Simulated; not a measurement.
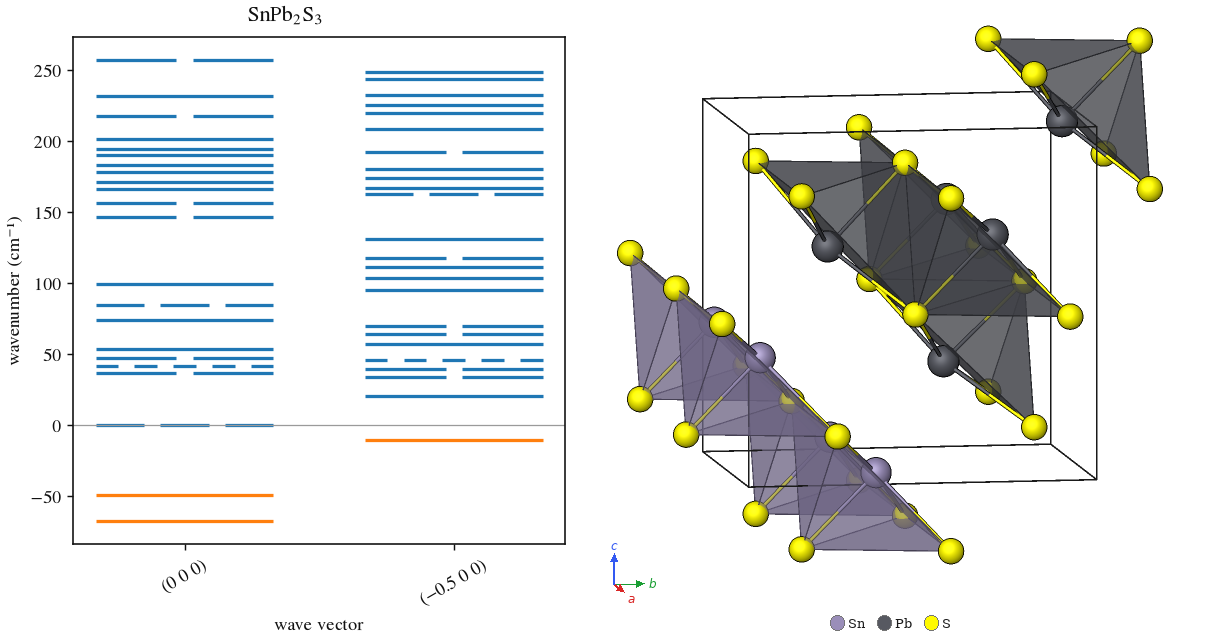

Plotted: phonon frequencies at several wave vectors (in fractions of the reciprocal vectors of the given cell) for SnPb₂S₃, space group Amm2 (No. 38) (cell built by us, not taken from a database). Imaginary frequencies are drawn as negative. The cell is drawn beside the plot.

Structure:
```
CELL_PARAMETERS angstrom
4.22953 0.00000 0.00000
0.00000 6.25941 6.04333
0.00000 -6.25941 6.04333
ATOMIC_POSITIONS crystal
Sn 0.00000 0.36599 0.03316
Sn 0.00000 0.03316 0.36599
Pb 0.50000 0.62552 0.29315
Pb 0.50000 0.96631 0.96631
Pb 0.50000 0.29315 0.62552
Pb 0.00000 0.70108 0.70108
S 0.50000 0.85782 0.51538
S 0.50000 0.18958 0.18958
S 0.50000 0.51538 0.85782
S 0.00000 0.15250 0.82042
S 0.00000 0.47910 0.47910
S 0.00000 0.82042 0.15250
```

How it was computed, with an electronic-structure code: harmonic phonon frequencies at the irreducible points of a q mesh with atoms at rest in the given cell, q in fractions of the reciprocal cell vectors, no long-range term at q = 0, imaginary frequencies are negative, the first points where there are many; plane waves with PAW datasets. Level: PBE, no spin polarisation.

wave cutoff 420 eV; k mesh 6×4×4; occupations fixed; pressure 0 GPa; phonon method linear response; q mesh 2×1×1.

Is the structure dynamically stable by these modes?

Answer. Imaginary modes appear at (0 0 0) and (−0.5 0 0), the softest at 67.0i cm⁻¹, so the structure is dynamically unstable.

What is the highest frequency?

Answer. The highest mode among the wave vectors computed lies at 259.8 cm⁻¹, at (0 0 0) (at the zone centre itself the field of polar modes is left out).

Caveats: field response not converged on the k mesh; vibrations at or below zero.

Cost: the PBE phonon run behind this needed 65 min of wall time on 4 threads of Intel Xeon at 2.5 GHz (Skylake/Cascade Lake), with a peak memory of 5.8 GiB. Command: `dft run input.yaml --threads 4 --pin off --max-ram 8192MiB --backend cpu --events-out ev --progress --plain --runs-dir out`. The host was shared, so the time is rough. The program was a development build.
